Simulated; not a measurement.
# Magnetic order in a calculation of CoCu₂GeSe₄

CoCu₂GeSe₄, tetragonal, space group I4̄ (No. 82). Collinear spins, PBEsol+U. Arrows show the moments; their direction in space is only a way to draw them. Other atoms are drawn small. Thin lines mark a cell that repeats in the calculation.

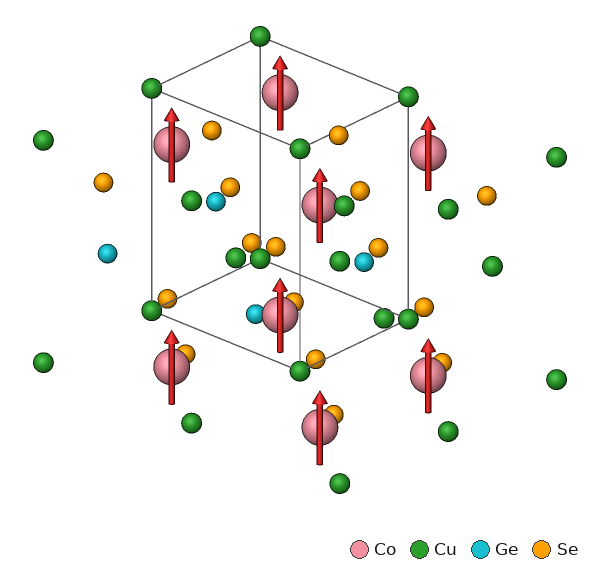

The Co atoms carry 2.32 μB each, as the program attributes them to the atoms. The cell that ran holds one such atom, so the moments of all Co atoms are parallel by construction. Whether this order is the lowest in energy takes runs of other orders to tell.

The run (SCF, PBEsol+U, spin-polarised, CoCu2GeSe4, 8 atoms, k-mesh 8×8×8, cutoff 420 eV) took 2.6 min on 4 threads of Arm Neoverse V1, shared host.
